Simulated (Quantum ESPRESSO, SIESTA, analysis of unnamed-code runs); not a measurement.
# Levels of V_Na in NaI (Fm-3m), rung by rung (SIESTA), part 2 of 5

We place the charge-transition levels of V_Na in NaI (Fm-3m) with atom-centred orbitals, then repeat the energies at other levels of method to see what holds. Model: a cell of 54 host atoms with 1 Na taken out.

SIESTA 5.4.2; SIESTA numerical-orbital DFT, PBEsol, DZP basis, PseudoDojo 0.4.1 potentials converted to PSML; charged supercells in a uniform background, point-charge correction with alignment at far sites.

So far. Step 2 (Band edges): The gap at this level is 3.69 eV.

## 3. Relaxing each charge state

Level of this step: SIESTA numerical-orbital DFT, PBEsol, DZP basis, PseudoDojo 0.4.1 potentials converted to PSML; relaxation of all atoms of a defect supercell (SIESTA).

Each state starts from the atoms near the defect displaced at random, so that no symmetry of the ideal site is imposed. An odd electron count needs spin polarisation, and the total moment is held fixed to keep the state apart from its neighbours in spin. Basis functions without a nucleus stand at the vacant site, for electrons that may collect there. Charge 0 is shown in full.

defect.fdf

```
SystemName                      Na26I27
SystemLabel                     defect
NumberOfSpecies                 3
NumberOfAtoms                   54
%block ChemicalSpeciesLabel
  1   11 Na
  2   53 I
  3  -11 Na_ghost
%endblock ChemicalSpeciesLabel
LatticeConstant                 1.0 Ang
%block LatticeVectors
     0.000000000     9.655971000     9.655971000
     9.655971000     0.000000000     9.655971000
     9.655971000     9.655971000     0.000000000
%endblock LatticeVectors
AtomicCoordinatesFormat         Fractional
%block AtomicCoordinatesAndAtomicSpecies
     0.000000000     0.000000000     0.000000000  1
     0.166666667     0.166666667     0.166666667  2
     0.000000000     0.000000000     0.333333333  1
     0.166666667     0.166666667     0.500000000  2
     0.000000000     0.000000000     0.666666667  1
     0.166666667     0.166666667     0.833333333  2
     0.000000000     0.333333333     0.000000000  1
     0.166666667     0.500000000     0.166666667  2
     0.000000000     0.333333333     0.333333333  1
     0.166666667     0.500000000     0.500000000  2
     0.000000000     0.333333333     0.666666667  1
     0.166666667     0.500000000     0.833333333  2
     0.000000000     0.666666667     0.000000000  1
     0.166666667     0.833333333     0.166666667  2
     0.000000000     0.666666667     0.333333333  1
     0.166666667     0.833333333     0.500000000  2
     0.000000000     0.666666667     0.666666667  1
     0.166666667     0.833333333     0.833333333  2
     0.333333333     0.000000000     0.000000000  1
     0.500000000     0.166666667     0.166666667  2
     0.333333333     0.000000000     0.333333333  1
     0.500000000     0.166666667     0.500000000  2
     0.333333333     0.000000000     0.666666667  1
     0.500000000     0.166666667     0.833333333  2
     0.333333333     0.333333333     0.000000000  1
     0.500000000     0.500000000     0.166666667  2
     0.333333333     0.333333333     0.333333333  1
     0.504336502     0.499529559     0.498462815  2
     0.333333333     0.333333333     0.666666667  1
     0.500000000     0.500000000     0.833333333  2
     0.333333333     0.666666667     0.000000000  1
     0.502552371     0.829607789     0.168945990  2
     0.333333333     0.666666667     0.333333333  1
     0.500255783     0.830926234     0.504128487  2
     0.333333333     0.666666667     0.666666667  1
     0.500000000     0.833333333     0.833333333  2
     0.666666667     0.000000000     0.000000000  1
     0.833333333     0.166666667     0.166666667  2
     0.666666667     0.000000000     0.333333333  1
     0.833333333     0.166666667     0.500000000  2
     0.666666667     0.000000000     0.666666667  1
     0.833333333     0.166666667     0.833333333  2
     0.666666667     0.333333333     0.000000000  1
     0.834196658     0.501186828     0.168999991  2
     0.666666667     0.333333333     0.333333333  1
     0.829545804     0.502483596     0.499001298  2
     0.666666667     0.333333333     0.666666667  1
     0.833333333     0.500000000     0.833333333  2
     0.666666667     0.666666667     0.000000000  1
     0.835660589     0.829090296     0.168507330  2
     0.833333333     0.833333333     0.500000000  2
     0.666666667     0.666666667     0.666666667  1
     0.833333333     0.833333333     0.833333333  2
     0.666666667     0.666666667     0.333333333  3
%endblock AtomicCoordinatesAndAtomicSpecies
%block kgrid.MonkhorstPack
    1   0   0  0.25
    0   1   0  0.25
    0   0   1  0.25
%endblock kgrid.MonkhorstPack
XC.Functional                   GGA
XC.Authors                      PBEsol
PAO.BasisSize                   DZP
PAO.EnergyShift                 0.005 Ry
Mesh.Cutoff                     300 Ry
Spin                            polarized
%block DM.InitSpin
    28   0.200
    32   0.200
    34   0.200
    44   0.200
    46   0.200
%endblock DM.InitSpin
Spin.Fix                        true
Spin.Total                      1.0
OccupationFunction              FD
ElectronicTemperature           0.01 eV
MaxSCFIterations                150
SCF.MustConverge                true
SCF.Mixer.Method                Pulay
SCF.Mixer.Weight                0.1
SCF.Mixer.History               10
SCF.DM.Tolerance                3.0e-4
SCF.H.Tolerance                 3.0e-3 eV
WriteForces                     true
Charge.Mulliken                 end
SaveRho                         true
SaveElectrostaticPotential      true
Charge.Hirshfeld                end
Charge.Voronoi                  end
MD.TypeOfRun                    Broyden
MD.Steps                        90
MD.MaxForceTol                  0.04 eV/Ang
MD.MaxDispl                     0.15 Ang
WriteCoorStep                   true
AtomCoorFormatOut               Fractional
%block Geometry.Constraints
  atom [54]
%endblock Geometry.Constraints
```

Run with:

```sh
$ OMP_NUM_THREADS=1 siesta defect.fdf > defect.out
```

The program printed:

```text
Version         : 5.4.2

                           ***********************
                           *  WELCOME TO SIESTA  *
                           ***********************

[...]
reinit: Reading from file defect.fdf

reinit: -----------------------------------------------------------------------
reinit: System Name: Na26I27
reinit: -----------------------------------------------------------------------
reinit: System Label: defect
reinit: -----------------------------------------------------------------------

[...]
initatom: Reading input for the pseudopotentials and atomic orbitals ----------
Species number:   1 Atomic number:   11 Label: Na
Species number:   2 Atomic number:   53 Label: I
Species number:   3 Atomic number:  -11 Label: Na_ghost (floating PAOs)

[... pseudopotential checks and orbital generation ...]

prinput: Basis input

PAO.BasisType split

%block ChemicalSpeciesLabel
    1   11 Na                      # Species index, atomic number, species label
    2   53 I                       # Species index, atomic number, species label
    3  -11 Na_ghost                # Species index, atomic number, species label
%endblock ChemicalSpeciesLabel

%block PAO.Basis                 # Define Basis set
# WARNING: This information might be incomplete!
Na                    4                    # Species label, number of l-shells
 n=2   0   1                         # n, l, Nzeta
   2.788
   1.000
 n=3   0   2                         # n, l, Nzeta
   9.697      7.095
   1.000      1.000
 n=2   1   1                         # n, l, Nzeta
   3.254
   1.000
 n=3   1   1                         # n, l, Nzeta
   9.697
   1.000
I                     2                    # Species label, number of l-shells
 n=5   0   2                         # n, l, Nzeta
   5.078      3.466
   1.000      1.000
 n=5   1   2 P   1                   # n, l, Nzeta, Polarization, NzetaPol
   6.432      4.444
   1.000      1.000
Na_ghost              4                    # Species label, number of l-shells
 n=2   0   1                         # n, l, Nzeta
   2.788
   1.000
 n=3   0   2                         # n, l, Nzeta
   9.697      7.095
   1.000      1.000
 n=2   1   1                         # n, l, Nzeta
   3.254
   1.000
 n=3   1   1                         # n, l, Nzeta
   9.697
   1.000
%endblock PAO.Basis

prinput: ----------------------------------------------------------------------

coor:   Atomic-coordinates input format  =     Fractional

[...]
siesta: System type = bulk

initatomlists: Number of atoms, orbitals, and projectors:     54   594   694

[... echo of the settings ...]

siesta: k-grid: Number of k-points = 1
siesta: k-points from Monkhorst-Pack grid
siesta: k-cutoff (effective) =     6.828 Ang
siesta: k-point supercell and displacements
siesta: k-grid:     1     0     0      0.250
siesta: k-grid:     0     1     0      0.250
siesta: k-grid:     0     0     1      0.250

diag: Algorithm                                     = D&C
diag: Absolute tolerance                            =  0.100E-15
diag: Orthogonalization factor                      =  0.100E-05

superc: Internal auxiliary supercell:     3 x     3 x     3  =      27
superc: Number of atoms, orbitals, and projectors:   1458  16038  18738

siesta: Constraint (1): pos
  [ 54 ]

                     ====================================
                        Begin Broyden opt. move =      0
                     ====================================

[...]
superc: Internal auxiliary supercell:     3 x     3 x     3  =      27
superc: Number of atoms, orbitals, and projectors:   1458  16038  18738

outcell: Unit cell vectors (Ang):
        0.000000    9.655971    9.655971
        9.655971    0.000000    9.655971
        9.655971    9.655971    0.000000

outcell: Cell vector modules (Ang)   :   13.655605   13.655605   13.655605
outcell: Cell angles (23,13,12) (deg):     60.0000     60.0000     60.0000
outcell: Cell volume (Ang**3)        :   1800.6025
[...]
Initializing Density Matrix...

[...]
DM filled with atomic data (user-defined):

InitMesh: MESH = 120 x 120 x 120 = 1728000
InitMesh: Mesh cutoff (required, used) =   300.000   320.136 Ry

[...]
iscf     Eharris(eV)        E_KS(eV)     FreeEng(eV)     dDmax     Ef_up Ef_dn(eV) dHmax(eV)
   scf:    1   -41875.982485   -41849.582124   -41849.596024  0.280269 -2.586360 -6.386468  2.661856
[...]
scf:    2   -41850.073625   -41849.842913   -41849.856991  0.021826 -2.590336 -6.343465  2.245389
[...]
scf:    3   -41850.400739   -41850.192513   -41850.209017  0.059709 -2.601271 -6.218413  1.374974
[...]
scf:    4   -41849.869579   -41850.171519   -41850.188034  0.088157 -2.604983 -6.178137  1.111724
[...]
scf:    5   -41849.384569   -41850.118124   -41850.132296  0.168711 -2.607430 -6.160529  1.745215
[...]
scf:    6   -41850.330692   -41850.245854   -41850.262144  0.076534 -2.608521 -6.168549  0.809213
[...]
scf:    7   -41850.399314   -41850.350149   -41850.367680  0.041994 -2.608396 -6.177410  0.422568
[...]
scf:    8   -41850.368691   -41850.360689   -41850.378501  0.012451 -2.608218 -6.177913  0.300181
[...]
scf:    9   -41850.281450   -41850.348426   -41850.366111  0.064233 -2.609786 -6.182885  0.629918
[...]
scf:    3   -41850.408189   -41850.408692   -41850.424654  0.044479 -2.599305 -6.229733  0.021186
[...]
scf:    4   -41850.408802   -41850.408789   -41850.424737  0.001346 -2.600299 -6.229968  0.008332
[...]
scf:    5   -41850.408834   -41850.408822   -41850.424766  0.000679 -2.600092 -6.230079  0.006774
[...]
scf:    6   -41850.408833   -41850.408830   -41850.424774  0.000312 -2.599970 -6.230066  0.005730
[...]
scf:    7   -41850.408820   -41850.408825   -41850.424778  0.000120 -2.599943 -6.229920  0.002818
     spin moment: {S} , |S| = {        0.0        0.0    1.00000 }     1.00000

SCF Convergence by DM+H criterion
[...]
SCF cycle converged after 7 iterations

[...]
siesta: E_KS(eV) =           -41850.4088

siesta: Atomic forces (eV/Ang):
     1   -0.000648    0.000947   -0.010170
     2    0.001106   -0.002015   -0.000955
     3   -0.004224   -0.004242    0.014135
     4   -0.001034    0.001980    0.000224
     5    0.012469    0.007228    0.012406
     6   -0.003436    0.001356   -0.001089
     7    0.011189   -0.000491    0.000287
     8    0.005650   -0.007452   -0.002372
     9   -0.004617    0.005668   -0.000034
    10   -0.000232   -0.000246   -0.001581
[...]
50   -0.002285    0.005458    0.017071
    51   -0.004717   -0.005696   -0.005546
    52    0.000500    0.000429   -0.001800
    53    0.001076    0.002241   -0.003477
    54   -0.000021    0.000053   -0.000011
   Tot   -0.001168   -0.043413   -0.002458
   Max    0.025035
   Res    0.006479    sqrt( Sum f_i^2 / 3N )
   Max    0.025035    constrained

Stress tensor Voigt[x,y,z,yz,xz,xy] (kbar):       -0.21       -0.14       -0.18        0.11        0.14        0.11
[...]
outcoor: Relaxed atomic coordinates (fractional):
   -0.00010190   -0.00011079    0.00029509   1       1  Na
    0.16707628    0.16649723    0.16714591   2       2  I
   -0.00006223   -0.00008387    0.33337086   1       3  Na
    0.16644032    0.16668337    0.49957073   2       4  I
   -0.00001211   -0.00008966    0.66664218   1       5  Na
    0.16660372    0.16680636    0.83337756   2       6  I
   -0.00025008    0.33341363    0.00013934   1       7  Na
    0.16801956    0.49927384    0.16626330   2       8  I
   -0.00111165    0.33444756    0.33331928   1       9  Na
    0.16670706    0.50039448    0.49962479   2      10  I
   -0.00016699    0.33367286    0.66652501   1      11  Na
    0.16695060    0.50031975    0.83325999   2      12  I
   -0.00100319    0.66663002    0.00105633   1      13  Na
    0.16693322    0.83282944    0.16717870   2      14  I
   -0.00071586    0.66674794    0.33339646   1      15  Na
    0.16574849    0.83369777    0.50049410   2      16  I
   -0.00008006    0.66670877    0.66659088   1      17  Na
    0.16644435    0.83294414    0.83328660   2      18  I
    0.33352025   -0.00036939    0.00022440   1      19  Na
    0.49969693    0.16729077    0.16633409   2      20  I
[...]
0.66663478    0.33342569    0.00007076   1      43  Na
[...]
0.66661447    0.33404833    0.33328149   1      45  Na
    0.83500983    0.49815154    0.50179808   2      46  I
    0.66666510    0.33431115    0.66568015   1      47  Na
    0.83297759    0.50035566    0.83343990   2      48  I
    0.66662251    0.66656946    0.00081027   1      49  Na
    0.83544942    0.83543862    0.16445716   2      50  I
    0.83393458    0.83385828    0.50059746   2      51  I
    0.66671716    0.66674643    0.66597393   1      52  Na
    0.83385240    0.83379743    0.83229387   2      53  I
    0.66666667    0.66666667    0.33333333   3      54  Na_ghost

[...]
siesta: Final energy (eV):
siesta:  Band Struct. =   -9571.478634
siesta:       Kinetic =   21933.681719
siesta:       Hartree =   15315.758786
[...]
siesta:         Exch. =   -7093.855037
siesta:         Corr. =    -598.584559
[...]
siesta:   Exch.-corr. =   -7692.439596
siesta:  Ion-electron =  -53543.777162
siesta:       Ion-ion =  -17863.632572
[...]
siesta:         Total =  -41850.408825
siesta:      Fermi_up =      -2.599943
siesta:      Fermi_dn =      -6.229920

siesta: Stress tensor (static) (eV/Ang**3):
siesta:    -0.000131    0.000072    0.000087
siesta:     0.000072   -0.000088    0.000068
siesta:     0.000087    0.000068   -0.000109

siesta: Cell volume =       1800.602521 Ang**3

siesta: Pressure (static):
siesta:                Solid            Molecule  Units
siesta:           0.00000119          0.00000107  Ry/Bohr**3
siesta:           0.00010956          0.00009819  eV/Ang**3
siesta:           0.17553127          0.15732547  kBar

[...]
mulliken: Qtot =      212.000

[...]
mulliken: Qtot =      211.000

Mulliken Atomic Populations:
Atom #   charge [q] valence [e]      Sz [e]  Species
     1    -0.070864    9.070864    0.000073  Na
     2     0.063215    6.936785    0.030248  I
     3    -0.048329    9.048329   -0.000872  Na
     4     0.063149    6.936851    0.030109  I
     5    -0.053008    9.053008   -0.001133  Na
     6     0.049252    6.950748    0.002522  I
     7    -0.070961    9.070961    0.000095  Na
     8     0.053802    6.946198    0.021669  I
     9    -0.056378    9.056378   -0.002692  Na
    10     0.054399    6.945601    0.014518  I
    11    -0.070820    9.070820    0.000120  Na
    12     0.062607    6.937393    0.029929  I
    13    -0.055649    9.055649   -0.002657  Na
    14     0.054251    6.945749    0.014312  I
    15    -0.054625    9.054625   -0.002636  Na
    16     0.054089    6.945911    0.021730  I
    17    -0.048375    9.048375   -0.000866  Na
    18     0.062327    6.937673    0.029427  I
    19    -0.071168    9.071168    0.000136  Na
    20     0.054479    6.945521    0.022005  I
[...]
43    -0.048473    9.048473   -0.000869  Na
[...]
45    -0.055322    9.055322   -0.002646  Na
    46     0.104584    6.895416    0.101632  I
    47    -0.056111    9.056111   -0.002687  Na
    48     0.054447    6.945553    0.014667  I
    49    -0.055781    9.055781   -0.002662  Na
    50     0.102755    6.897245    0.099778  I
    51     0.050378    6.949622    0.015811  I
    52    -0.054022    9.054022   -0.002589  Na
    53     0.054037    6.945963    0.021696  I
    54     8.690191    0.309809    0.002724  Na_ghost
 Total     9.000000                1.000000

[...]
Job completed
```

The steps and moves of this run count from the displaced start.

Step by step:

```tsv
step	energy less that of the first step (eV)	largest force (eV/Å)
0	0.0000	0.1137
1	-0.0034	0.1095
2	-0.0155	0.0904
3	-0.0257	0.0577
4	-0.0269	0.0624
5	-0.0328	0.0480
6	-0.0324	0.0524
7	-0.0367	0.0257
```

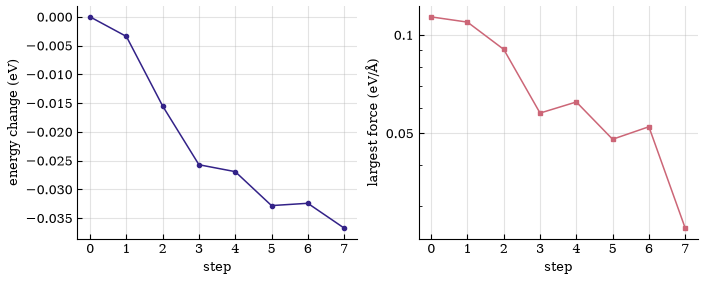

Energy and largest force along the relaxation.

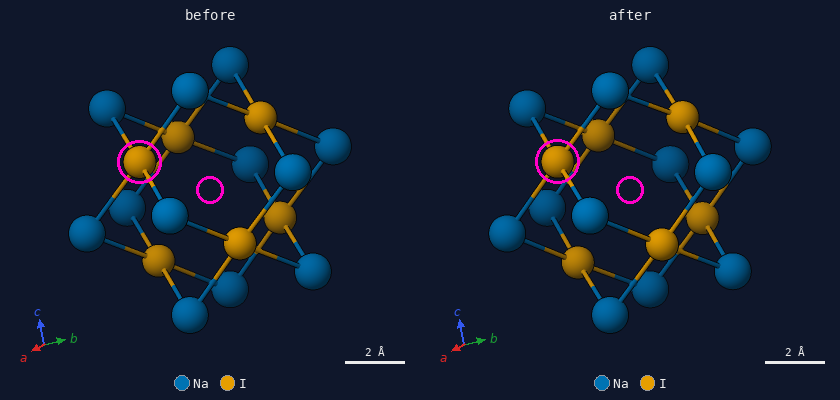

Before and after: the atoms that start within 5 Å of the centre. I46, which moves most, is ringed if it is among them. A ring with no atom in it marks the empty centre.

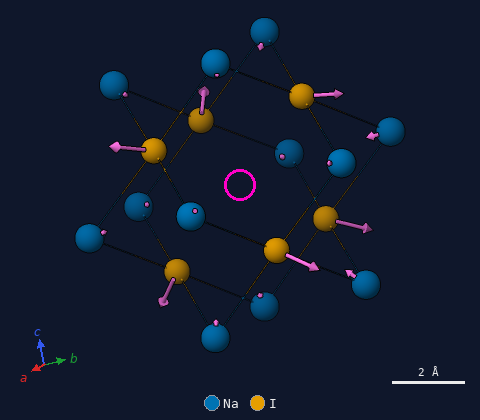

Displacements in the relaxation near the centre, exaggerated; the longest in the cell stands for 0.08 Å. A ring marks the centre wherever it is empty.

The atoms that moved most (Å):

```tsv
atom	dx	dy	dz	length
I46	-0.015	0.081	0.011	0.083
I44	-0.072	-0.028	-0.018	0.079
I28	0.021	-0.024	-0.073	0.079
I32	0.016	-0.073	0.013	0.076
I50	0.022	-0.040	0.059	0.075
I34	0.036	-0.042	0.019	0.058
Na21	-0.017	0.021	-0.001	0.027
Na37	-0.001	0.020	-0.017	0.026
```

The atoms nearest to the centre after the run:

```tsv
atom	distance (Å)
I32	3.246
I46	3.252
I28	3.254
I44	3.257
I50	3.259
I34	3.271
Na21	4.526
Na37	4.527
Na35	4.534
Na9	4.537
Na13	4.538
Na47	4.538
Na39	4.541
Na49	4.542
Na33	4.542
Na45	4.543
```

Energies on the run's own zero. States near gap, by row:

```tsv
spin	k	band	energy (eV)	filled by count
up	0	208	-6.418	1
up	0	209	-6.335	1
up	0	210	-6.335	1
up	0	211	-6.283	1
up	0	212	-6.283	1
up	0	213	-2.307	0
up	0	214	-1.308	0
up	0	215	-1.307	0
up	0	216	-1.29	0
down	0	207	-6.447	1
down	0	208	-6.384	1
down	0	209	-6.269	1
down	0	210	-6.267	1
down	0	211	-6.231	1
down	0	212	-6.231	0
down	0	213	-2.304	0
down	0	214	-1.303	0
down	0	215	-1.302	0
```

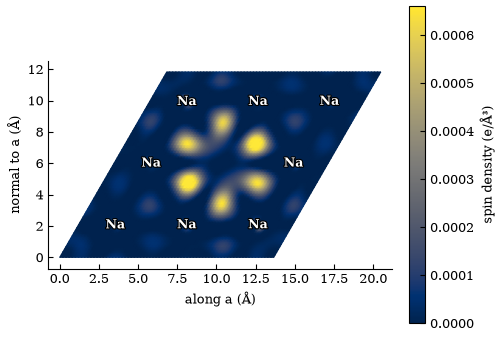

Spin density in the ac plane at fractional y = 0.667, through the centre, with atoms of Na within 0.45 Å of it.

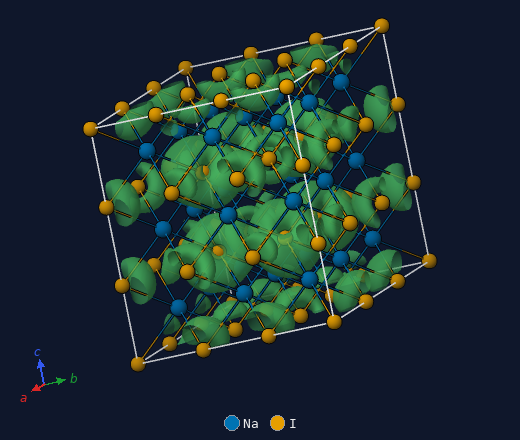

Surface of spin density = 0.0015 e/Å³, which holds about 70 % of the integral of its size. Bonds to atoms that aren't drawn are left out.

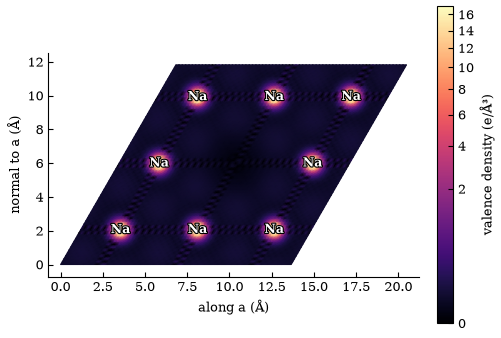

Valence density in the ac plane at fractional y = 0.667, through the centre, with atoms of Na within 0.45 Å of it. It is the smooth field of the valence electrons, not physical close to the nuclei. The colour scale is stretched toward low values.

The states that were run, at one point at (¼, ¼, ¼), on 1 MPI rank of Arm Neoverse V1, shared host:

```tsv
charge	moment (μB)	outcome	structures computed	largest displacement of a host atom from its site (Å)	lowest empty less highest filled level (eV)
+1	0	converged	4	0.03	0.00
−1	0	converged	9	0.08	3.86
0	1	converged	8	0.05	0.00
```

At charge +1 and 0 filled and empty levels, counted over both spins and all k-points, touch or overlap: the last carrier shares a level or a band, or the held moment keeps an electron of one spin above an empty level of the other.

Against the host's sites the lattice moves most at charge −1 (0.08 Å); the smallest move among the states is 0.03 Å.

[end of part 2 of 5]

[Logs are printed without paths, hosts, clocks, repeated set-up lines and the standing remarks that a program may print on its own settings, such as how far it seeks lower states.]

[Hosts, paths, dates, database ids (printed as entryN), source tags and the programs' standing remarks are cut or masked in the printed files.]

[For some hosts the program warned that the k-mesh of the response run may be too coarse for force constants and the static dielectric constant; such warnings are not shown here.]

[Charge tables in the logs are Mulliken or Hirshfeld populations, whose sizes and signs can differ; where basis functions stand at a vacancy, SIESTA counts their charge against the missing atom's valence.]

[In relaxation paths of CP2K, step 0 can be the structure after the first move, since the trajectory file begins there, and the last row can be the final structure solved once more.]

[This study's Quantum ESPRESSO runs used version 7.5.]
